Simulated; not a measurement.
## Charge state −2 of P_B in BP (F-43m)

How does the lattice of BP (F-43m) respond to P_B at charge −2, and which states lie at the filling edge? The model is a cell of 54 host atoms with 1 B taken out and 1 P put in.

Calculated with an electronic-structure code; plane-wave PAW DFT, r2SCAN; relaxation and single points of a defect supercell at fixed charge in a uniform background.

**1. The structure**

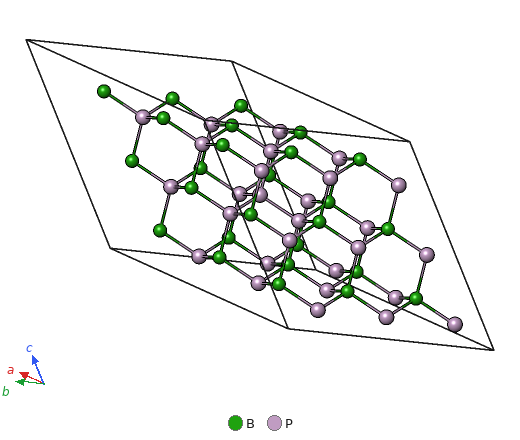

The starting structure, seen from a free direction (boron green, phosphorus pink).

The cell holds 54 atoms: 26 B and 28 P. Its edges and angles: a = 9.623 Å, b = 9.623 Å, c = 9.623 Å, α = 60.0°, β = 60.0°, γ = 60.0°. It derives from BP (space group F-43m). Nearest the centre at fractional (0.667, 0.333, 0.667): P47 at 0.00 Å, P22 at 1.96 Å, P40 at 1.96 Å, P24 at 1.96 Å, P28 at 1.96 Å, B41 at 3.21 Å, B35 at 3.21 Å, B29 at 3.21 Å. The cell carries charge −2.

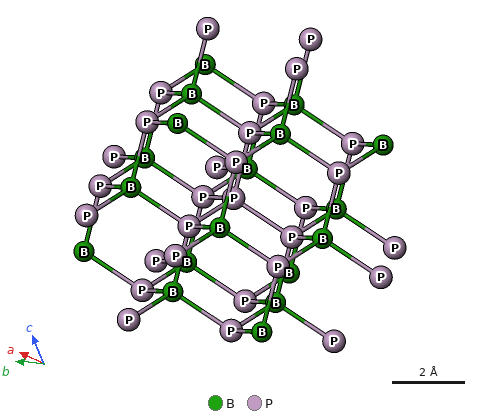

The atoms within 5 Å of the centre.

Coordinates:

```xyz
54
Lattice="0.0000 6.8046 6.8046 6.8046 0.0000 6.8046 6.8046 6.8046 0.0000" Properties=species:S:1:pos:R:3 pbc="T T T"
B     0.0000    0.0000    0.0000
P     3.4023    3.4023    3.4023
B     2.2682    2.2682    0.0000
P     5.6705    5.6705    3.4023
B     4.5364    4.5364    0.0000
P     7.9386    7.9386    3.4023
B     2.2682    0.0000    2.2682
P     5.6705    3.4023    5.6705
B     4.5364    2.2682    2.2682
P     7.9386    5.6705    5.6705
B     6.8046    4.5364    2.2682
P    10.2068    7.9386    5.6705
B     4.5364    0.0000    4.5364
P     7.9386    3.4023    7.9386
B     6.8046    2.2682    4.5364
P    10.2068    5.6705    7.9386
B     9.0727    4.5364    4.5364
P    12.4750    7.9386    7.9386
B     0.0000    2.2682    2.2682
P     3.4023    5.6705    5.6705
B     2.2682    4.5364    2.2682
P     5.6705    7.9386    5.6705
B     4.5364    6.8046    2.2682
P     7.9386   10.2068    5.6705
B     2.2682    2.2682    4.5364
P     5.6705    5.6705    7.9386
B     4.5364    4.5364    4.5364
P     7.9386    7.9386    7.9386
B     6.8046    6.8046    4.5364
P    10.2068   10.2068    7.9386
B     4.5364    2.2682    6.8046
P     7.9386    5.6705   10.2068
B     6.8046    4.5364    6.8046
P    10.2068    7.9386   10.2068
B     9.0727    6.8046    6.8046
P    12.4750   10.2068   10.2068
B     0.0000    4.5364    4.5364
P     3.4023    7.9386    7.9386
B     2.2682    6.8046    4.5364
P     5.6705   10.2068    7.9386
B     4.5364    9.0727    4.5364
P     7.9386   12.4750    7.9386
B     2.2682    4.5364    6.8046
P     5.6705    7.9386   10.2068
B     4.5364    6.8046    6.8046
P     7.9386   10.2068   10.2068
P     6.8046    9.0727    6.8046
P    10.2068   12.4750   10.2068
B     4.5364    4.5364    9.0727
P     7.9386    7.9386   12.4750
B     6.8046    6.8046    9.0727
P    10.2068   10.2068   12.4750
B     9.0727    9.0727    9.0727
P    12.4750   12.4750   12.4750
```

Known beforehand: the electronic dielectric constant, 9.31, and the static one, 9.42, computed on the host (DFPT, PBEsol, on the r2SCAN cell), and a cell off the functional's own equilibrium shifts the ionic part.

The cell's shortest repeat is 9.6 Å.

**2. Relaxing the atoms, r2SCAN**

Each atom starts 0.05 Å or so off its site in a random direction: a symmetric start keeps its symmetry, and would miss off-centre moves and Jahn–Teller distortions. Forces are taken on a 2×2×2 shifted mesh. The cell holds 2 electrons more than the neutral one, with a uniform background that keeps it neutral on the whole.

Contents of qm2.relax/input.yaml:

```yaml
crystal:
  lattice:
    - [0.0, 2.26818541, 2.26818541]
    - [2.26818541, 0.0, 2.26818541]
    - [2.26818541, 2.26818541, 0.0]
  atoms:
    - { symbol: B, position: [0.0, 0.0, 0.0] }
    - { symbol: P, position: [0.75, 0.75, 0.75] }
  supercell: [3, 3, 3]
  defects: [{ substitution: { at: 46, symbol: P } }]
total_charge: -2
basis:
  ecutwfc: 500
  xc_grid: 2
hamiltonian:
  xc: r2scan
  pseudopotentials: { kind: paw, paw: { folder: soft_1 } }
kpoints:
  mp_grid: { grid: [2, 2, 2], shift: [0.5, 0.5, 0.5] }
scf:
  occupations: { method: fixed }
  max_iter: 100
output:
  forces: true
  charged_corrections: { epsilon: 9.31, static_epsilon: 9.42 }
relax:
  f_tol: 0.02
  max_steps: 80
  random_displacement: { amplitude: 0.05, seed: 5100 }
checkpoint:
  write: "../qm2.relax.run"
  compress: false
  write_wavefunctions: true
  write_every: 100000
```

The run is started by

```
$ dft run input.yaml --threads 4 --pin off --max-ram 7536MiB --backend cpu --events-out ev --progress --plain --runs-dir out
```

Numbers of over 12 decimals in the logs are rounded to 6 here.

What it wrote:

```text
[... repeated set-up lines and file paths are left out, and long positions are rounded to six places ...]
Engine: dft, aarch64-unknown-linux-gnu
Pseudopotentials: kind: paw
Pseudopotential: B, paw, valence charge 3, recommended cutoff 500 eV (meta_gga), soft_1/B.paw
Pseudopotential: P, paw, valence charge 5, recommended cutoff 500 eV (meta_gga), soft_1/P.paw
Functional definition: r2SCAN
  parameter k0 = 0.174
  parameter k1 = 0.065
  parameter a1 = 4.9479
  exchange = r2scan_x(k0 = k0, k1 = k1, a1 = a1)
  correlation = r2scan_c
Crystal: 54 atoms, lattice volume = 630.129 Å³
Basis set: ecut = 500 eV, 16049 PW (Γ), exchange–correlation on 144×144×144 points (8 copies of the dense FFT grid, shifted against one another)
Bands: 164, of which v1, the nominal top of the filled ones, is band 110 counted from 1 (109 counted from 0)
Symmetry: 1 space group operations
k-points: 4 of 8 (time reversal used)
Non-local potential: B, projectors of the file, l = 0: 2, l = 1: 2, l = 2: 1
Non-local potential: P, projectors of the file, l = 0: 2, l = 1: 2, l = 2: 1
PAW form: soft (Blöchl's): semilocal exchange-correlation on the pseudo side does not see the compensation charge
PAW frozen core: B, regenerated for the run's functional (the file was generated under x = pbe(κ = 0.804, μ = 0.219515), c = pbe(β = 0.066725))
PAW frozen core: P, regenerated for the run's functional (the file was generated under x = pbe(κ = 0.804, μ = 0.219515), c = pbe(β = 0.066725))
PAW one-centre angular grid: B, 302 points (default); XC on 223 of its mesh's 2233 points in the sphere
PAW one-centre angular grid: P, 302 points (default); XC on 160 Gauss nodes
Initial density: superposition of atomic densities (chi_scale 0.1, normalization cell, long waves kept (reshape's long-wave potential 0.03 eV rms))
Initial wavefunctions: pseudopotential atomic-orbital guess
Functional: x = r2scan, c = r2scan; τ floored in thin density (d = 2e-4 eV/Å³)
SCF iter   1: F=—  HF=-25333.399761 eV  |F-HF|=—  |Δ(HF+E_count)|=         —  Δρ=8.49e-2  dr2=5.06e1  dr2_τ=5.78e0  ethr=3.10e-3  ⟨swp⟩=6.8  Hψ=2364  notcnv=0  defer=200
preconditioner: auto → Resta (q_TF=auto, 2.289 Å⁻¹)  ε∞=4.5  [insulator: Δε(μ)=0.002 eV  Ē_g=11.664 eV  n_scr=136 (ndim 8)  ℏωp=21.9 eV  f_vac=0.000  ε∞_Penn≈4.5]
SCF iter   2: F=—  HF=-25324.360605 eV  |F-HF|=—  |Δ(HF+E_count)|=    9.04e0  Δρ=4.20e-2  dr2=1.03e1  dr2_τ=2.62e-1  ethr=3.10e-3  ⟨swp⟩=4.0  Hψ=1172  notcnv=0  defer=206
SCF iter   3: F=—  HF=-25323.303696 eV  |F-HF|=—  |Δ(HF+E_count)|=    1.06e0  Δρ=9.49e-3  dr2=7.60e-1  dr2_τ=2.31e-2  ethr=3.10e-3  ⟨swp⟩=4.0  Hψ=985  notcnv=0  defer=199
SCF iter   4: F=—  HF=-25323.294334 eV  |F-HF|=—  |Δ(HF+E_count)|=   9.36e-3  Δρ=2.27e-3  dr2=1.11e-1  dr2_τ=3.61e-3  ethr=3.46e-4  ⟨swp⟩=4.5  Hψ=906  notcnv=0  defer=208
SCF iter   5: F=—  HF=-25323.289928 eV  |F-HF|=—  |Δ(HF+E_count)|=   4.41e-3  Δρ=8.88e-4  dr2=3.29e-3  dr2_τ=2.45e-4  ethr=5.06e-5  ⟨swp⟩=4.8  Hψ=1087  notcnv=0  defer=208
SCF iter   6: F=—  HF=-25323.291604 eV  |F-HF|=—  |Δ(HF+E_count)|=   1.68e-3  Δρ=1.68e-4  dr2=4.19e-4  dr2_τ=1.28e-5  ethr=1.50e-6  ⟨swp⟩=3.2  Hψ=891  notcnv=0  defer=208
SCF iter   7: F=—  HF=-25323.291585 eV  |F-HF|=—  |Δ(HF+E_count)|=   1.90e-5  Δρ=4.48e-5  dr2=2.16e-5  dr2_τ=7.02e-7  ethr=1.90e-7  ⟨swp⟩=3.2  Hψ=859  notcnv=0  defer=208
SCF iter   8: F=-25323.291584 eV  HF=-25323.291584 eV  |F-HF|=6.12e-7  |Δ(HF+E_count)|=   9.44e-7  Δρ=8.98e-6  dr2=9.53e-7  dr2_τ=6.43e-8  ethr=4.55e-9  ⟨swp⟩=6.0  Hψ=2212  notcnv=0
SCF 1 converged in 8 iterations: F = -25323.291584 eV  dr2 = 9.53e-7
  greatest PAW one-centre occupation: 0.778 electrons in one spin orbital (limit 2), on the P atom at site 46 (counted from 0), in its partial waves of l = 0
relax step   1: F+E_penalty+E_count = -25323.29158365 eV  Δ(F+E_penalty+E_count) = +0.000e0 eV  max|allowed force component| = 3.722e0 eV/Å  Δτ_max = 0.0000 Å  (8 SCF iters, dr2 threshold 1.00e-5 eV, accepted)
[... the SCF cycles and remarks between the steps are left out from here to the last step ...]
relax step   2: F+E_penalty+E_count = -25325.86268509 eV  Δ(F+E_penalty+E_count) = -2.571e0 eV  max|allowed force component| = 1.437e0 eV/Å  Δτ_max = 0.1806 Å  (6 SCF iters, dr2 threshold 1.00e-4 eV, accepted)
relax step   3: F+E_penalty+E_count = -25326.54691594 eV  Δ(F+E_penalty+E_count) = -6.842e-1 eV  max|allowed force component| = 4.638e-1 eV/Å  Δτ_max = 0.1428 Å  (6 SCF iters, dr2 threshold 1.00e-4 eV, accepted)
relax step   4: F+E_penalty+E_count = -25326.47427368 eV  Δ(F+E_penalty+E_count) = +7.264e-2 eV  max|allowed force component| = 6.667e-1 eV/Å  Δτ_max = 0.1415 Å  (7 SCF iters, dr2 threshold 2.24e-5 eV, rejected (line search))
relax step   5: F+E_penalty+E_count = -25326.59642578 eV  Δ(F+E_penalty+E_count) = -4.951e-2 eV  max|allowed force component| = 1.039e-1 eV/Å  Δτ_max = 0.0646 Å  (7 SCF iters, accepted)
relax step   6: F+E_penalty+E_count = -25326.60144046 eV  Δ(F+E_penalty+E_count) = -5.015e-3 eV  max|allowed force component| = 6.402e-2 eV/Å  Δτ_max = 0.0292 Å  (5 SCF iters, dr2 threshold 6.74e-7 eV, accepted)
relax step   7: F+E_penalty+E_count = -25326.60405514 eV  Δ(F+E_penalty+E_count) = -2.615e-3 eV  max|allowed force component| = 3.469e-2 eV/Å  Δτ_max = 0.0259 Å  (6 SCF iters, accepted)
SCF iter   1: F=—  HF=-25326.604713 eV  |F-HF|=—  |Δ(HF+E_count)|=         —  Δρ=4.99e-4  dr2=2.34e-3  dr2_τ=9.98e-4  ethr=9.22e-6  ⟨swp⟩=7.0  Hψ=1428  notcnv=0  defer=208
SCF iter   2: F=—  HF=-25326.605044 eV  |F-HF|=—  |Δ(HF+E_count)|=   3.31e-4  Δρ=2.69e-4  dr2=3.24e-4  dr2_τ=6.52e-6  ethr=1.06e-6  ⟨swp⟩=2.8  Hψ=890  notcnv=0  defer=208
SCF iter   3: F=—  HF=-25326.605061 eV  |F-HF|=—  |Δ(HF+E_count)|=   1.67e-5  Δρ=9.23e-5  dr2=4.75e-5  dr2_τ=9.53e-7  ethr=1.47e-7  ⟨swp⟩=2.0  Hψ=776  notcnv=0  defer=208
SCF iter   4: F=—  HF=-25326.604856 eV  |F-HF|=—  |Δ(HF+E_count)|=   2.04e-4  Δρ=1.60e-5  dr2=1.69e-6  dr2_τ=4.74e-8  ethr=2.16e-8  ⟨swp⟩=2.8  Hψ=882  notcnv=0  defer=208
SCF iter   5: F=—  HF=-25326.604857 eV  |F-HF|=—  |Δ(HF+E_count)|=   7.74e-7  Δρ=5.43e-6  dr2=3.28e-7  dr2_τ=6.98e-9  ethr=7.69e-10  ⟨swp⟩=3.0  Hψ=912  notcnv=0  defer=208
SCF iter   6: F=-25326.604857 eV  HF=-25326.604857 eV  |F-HF|=1.73e-8  |Δ(HF+E_count)|=   6.45e-8  Δρ=1.36e-6  dr2=3.07e-8  dr2_τ=8.82e-10  ethr=4.55e-11  ⟨swp⟩=6.0  Hψ=2088  notcnv=0
SCF 8 converged in 6 iterations: F = -25326.604857 eV  dr2 = 3.07e-8
relax step   8: F+E_penalty+E_count = -25326.60485716 eV  Δ(F+E_penalty+E_count) = -8.020e-4 eV  max|allowed force component| = 1.225e-2 eV/Å  Δτ_max = 0.0226 Å  (6 SCF iters, accepted)
NSCF: frozen V_eff on 4 k-points
the band table was solved once a step of the walk had ended and its energy, with any forces and stress, was formed, with the checks that follow a solve (3952 applications of the Hamiltonian). They found nothing against the state; [...]
iter 1 solved again at ethr=1.40e-11 eV; its pass at ethr=3.10e-3 eV (dr2=3.08e-8 eV) is discarded
SCF iter   1: F=—  HF=-25326.604857 eV  |F-HF|=—  |Δ(HF+E_count)|=         —  Δρ=1.36e-6  dr2=3.07e-8  dr2_τ=8.82e-10  ethr=1.40e-11  ⟨swp⟩=1.0  Hψ=1828  notcnv=0
SCF iter   2: F=-25326.604857 eV  HF=-25326.604857 eV  |F-HF|=1.83e-9  |Δ(HF+E_count)|=   1.38e-9  Δρ=7.29e-7  dr2=3.34e-9  dr2_τ=8.88e-11  ethr=1.40e-11  ⟨swp⟩=4.8  Hψ=1510  notcnv=0
SCF 9 converged in 2 iterations: F = -25326.604857 eV  dr2 = 3.34e-9
NSCF: frozen V_eff on 4 k-points
the band table was solved once a step of the walk had ended and its energy, with any forces and stress, was formed, with the checks that follow a solve (2509 applications of the Hamiltonian). They found nothing against the state; [...]
SCF converged after 2 iterations
Free energy (F): -25326.604857 eV
Harris-Foulkes:  -25326.604857 eV  (|F-HF|=1.83e-9)
Internal energy: -25326.604857 eV  (E = F + TS)
E sigma→0 (E₀):  -25326.604857 eV
Fermi energy:    11.371789 eV
--- Per-component energies (eV) ---
  E_band       = 560.539364
  E_kinetic    = 3334.145722
  E_local      = -1631.399006  (includes V_loc(G=0)·N_el)
  E_nonlocal   = 1080.020222
  E_hartree    = 465.951644
  E_xc         = -2805.359533
  E_vxc        = -3008.387222  (∫ρ·V_xc dr)
  E_paw        = -17920.170743  (= ΣΔE_a)
  E_vpaw       = -282.874810  (= ΣTr[D̂ρ^β])
  E_aug_tail   = 0.000007  (compensation charges beyond the density's cutoff)
  E_vtau       = 137.131223  (kinetic-family band-sum trace: ∫τ·v_τ [+ j·A + Jᵃ·Aᵃ] dr)
  E_ewald      = -7846.770090
  E_core_change = -3.023081  (= ΣΔE_core)
  E_smearing   = -0.000000  (= −TS)
  E_closure    = 0.000000  (closes the sum)
  E_deformation_potential = -32.834041  (in the stress; not in F)
  Σ components = -25326.604857   (vs F -25326.604857, Δ=0.00e0)
--- Forces (eV/Å), atoms counted from 1 ---
  atom   1  B      0.00303629     0.00337516    -0.00003571
  atom   2  P     -0.00169583     0.00096603    -0.00157139
  [... 19 atoms left out ...]
  atom  22  P     -0.00060568     0.00383010    -0.00267200
  [... 1 atom left out ...]
  atom  24  P     -0.00961802    -0.01217444     0.01119726
  atom  25  B      0.00012536     0.00374559     0.00351792
  [... 2 atoms left out ...]
  atom  28  P     -0.00477116     0.00677578    -0.00848251
  atom  29  B     -0.00157724     0.00073646     0.00058263
  [... 5 atoms left out ...]
  atom  35  B     -0.00506846     0.00088328     0.00880043
  [... 4 atoms left out ...]
  atom  40  P      0.00959893    -0.00975248    -0.01085184
  atom  41  B      0.00483292    -0.00244363     0.00170478
  [... 3 atoms left out ...]
  atom  45  B      0.00323964    -0.00043767     0.00108881
  [... 1 atom left out ...]
  atom  47  P      0.00257201     0.00847056     0.00293828
  [... 7 atoms left out ...]
  max |Σ_I F_I| component: 3.82e-3 eV/Å
--- Charged-cell corrections in eV (Makov–Payne, q = -2.000 e, ε = 9.420) ---
  F (periodic)     = -25326.604857  (uncorrected; the corrections below are reported, never added to it)
  E_corr1          = +1.029977  (monopole, q²α_M/2εL)
  F Makov-Payne    = -25325.574881  (F + E_corr1; no measured alignment; for a localised charge, not one spread in a band: unchecked)
  no potential alignment in this run, which stands beside a crystal: run the host's input off dft write-host-input, and read the two finished runs by dft place-levels (neither reads a slab, a wire or a sheet, whose cell leaves a vacuum)
--- Band table (eV) ---
  k-point 0: bands = ["-7.0103", "-5.9945", "-5.4268", "-5.2573", [... 156 left out ...] "15.7537", "15.7544", "16.7110", "16.8140"]
  k-point 1: bands = ["-6.6983", "-6.3030", "-5.9287", "-5.5985", [... 156 left out ...] "15.7326", "15.8511", "15.8778", "15.9050"]
  [... further k-points left out ...]
--- Relaxed structure (8 steps of the walk, 7 accepted, 0 SCFs on fresh bases) ---
  F+E_penalty+E_count = -25326.60485716 eV   max|allowed force component| = 1.225e-2 eV/Å
  atoms:
    - { symbol: B, position: [-5.034773070037516e-6, 0.000846, -0.000442] }
    - { symbol: P, position: [0.250038, 0.250542, 0.249641] }
    [... 19 atoms left out ...]
    - { symbol: P, position: [0.569679, 0.238373, 0.569251] }
    [... 1 atom left out ...]
    - { symbol: P, position: [0.574841, 0.243124, 0.940601] }
    - { symbol: B, position: [0.330516, 0.334172, 0.001911] }
    [... 2 atoms left out ...]
    - { symbol: P, position: [0.574689, 0.608571, 0.574278] }
    - { symbol: B, position: [0.329279, 0.334877, 0.666481] }
    [... 5 atoms left out ...]
    - { symbol: B, position: [0.330398, 0.669461, 0.666196] }
    [... 4 atoms left out ...]
    - { symbol: P, position: [0.940990, 0.243128, 0.574432] }
    - { symbol: B, position: [0.666950, -0.002815, 0.666534] }
    [... 3 atoms left out ...]
    - { symbol: B, position: [0.666884, 0.334848, 0.328865] }
    [... 1 atom left out ...]
    - { symbol: P, position: [0.671504, 0.333830, 0.671136] }
    [... 7 atoms left out ...]
```

Elapsed: 5.7 min, on 4 threads of Arm Neoverse N1, shared host; peak memory 3 GiB.

Step by step:

| step | energy less that of the first step (eV) | largest force component (eV/Å) |
| --- | --- | --- |
| 1 | 0.0000 | 3.7222 |
| 2 | -2.5711 | 1.4369 |
| 3 | -3.2553 | 0.4638 |
| 4 | -3.1827 | 0.6667 |
| 5 | -3.3048 | 0.1039 |
| 6 | -3.3099 | 0.0640 |
| 7 | -3.3125 | 0.0347 |
| 8 | -3.3133 | 0.0123 |

Relaxation step 4 was tried and not accepted.

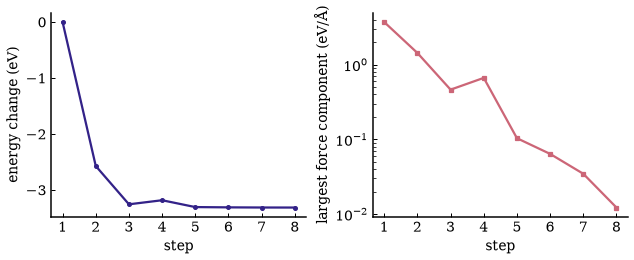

Energy and largest force along the relaxation.

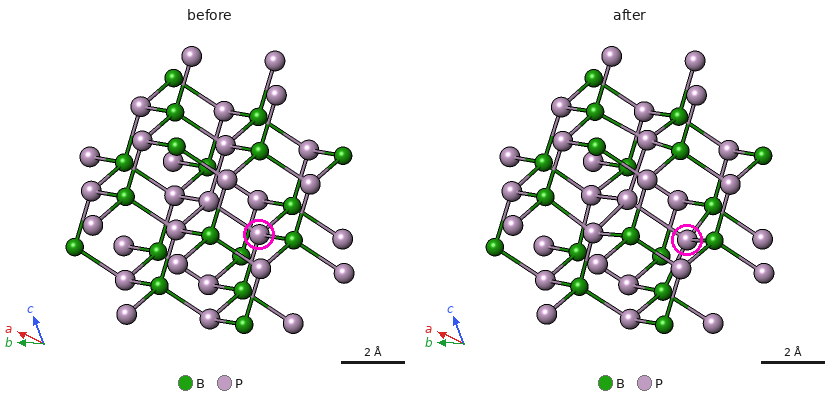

Before and after: the atoms that start within 5 Å of the centre. P22, which moves most, is ringed if it is among them.

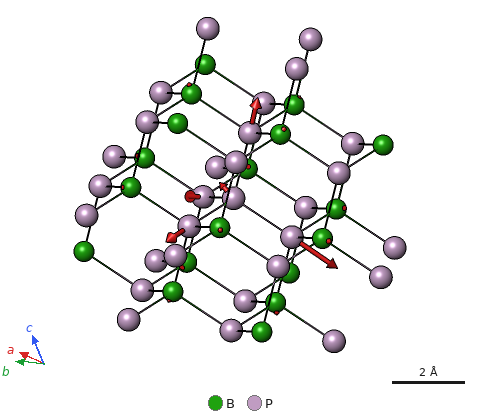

Displacements in the relaxation from the typed sites near the centre, exaggerated, the mean shift taken out; the longest in the cell stands for 0.31 Å.

The atoms that moved most (Å, from the sites as typed, ahead of the random displacement, the mean shift of all atoms taken out):

| atom | dx | dy | dz | length |
| --- | --- | --- | --- | --- |
| P22 | -0.175 | -0.183 | -0.175 | 0.308 |
| P28 | 0.110 | -0.115 | 0.110 | 0.193 |
| P24 | 0.116 | 0.111 | -0.108 | 0.193 |
| P40 | -0.108 | 0.111 | 0.116 | 0.193 |
| P47 | 0.033 | 0.069 | 0.033 | 0.084 |
| B45 | -0.021 | -0.023 | 0.009 | 0.032 |
| B29 | 0.009 | -0.023 | -0.020 | 0.032 |
| B41 | -0.021 | 0.007 | -0.020 | 0.030 |

The largest force component ends at 0.0123 eV/Å, within the tolerance of 0.02 eV/Å. The energy fell by 3.31 eV, counted from the randomly displaced start.

Neighbours of P47 at the end:

| atom | distance (Å) |
| --- | --- |
| P24 | 2.118 |
| P40 | 2.119 |
| P28 | 2.160 |
| P22 | 2.351 |
| B43 | 3.164 |
| B11 | 3.164 |
| B53 | 3.180 |
| B37 | 3.204 |
| B5 | 3.204 |
| B25 | 3.233 |
| B9 | 3.234 |
| B35 | 3.257 |
| B51 | 3.257 |

(Part 1 of 2 ends here.)

[Logs are printed without paths, hosts, clocks, repeated set-up lines and the standing remarks that a program may print on its own settings, such as how far it seeks lower states.]

[Hosts, paths, dates, database ids (printed as entryN), source tags and the programs' standing remarks are cut or masked in the printed files.]

[A defect's name tells the site on which it was built; relaxed atoms can leave that site.]

[For some hosts the program warned that the k-mesh of the response run may be too coarse for force constants and the static dielectric constant; such warnings are not shown here.]
